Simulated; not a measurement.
# Sc₅Si₃ seen along its three axes

Sc₅Si₃ (space group P6₃/mcm, No. 193); a = 7.755 Å and c = 5.688 Å. This is the relaxed structure, by LDA.

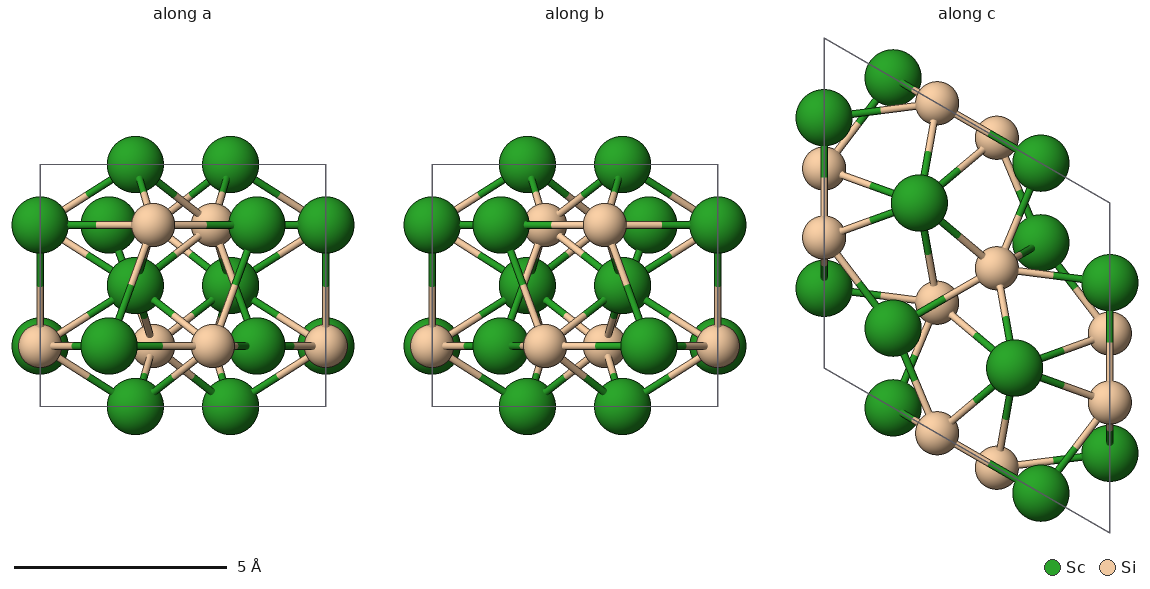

Down c the outline of the cell is a rhombus with angles of 60° and 120°, 7.76 Å on a side. The other two views show the cell's height c = 5.69 Å.

Atoms that lie behind one another merge in such a view: the 26 balls drawn show at 18 places down a, 18 places down b and 22 places down c.

The run says nothing on whether this crystal structure is the stable one.

The run (cell relaxation, LDA, Sc5Si3, 16 atoms, k-mesh 6×6×7, cutoff 420 eV) took 93 s on 1 thread of AMD EPYC 9R45 (Zen 5), shared host.
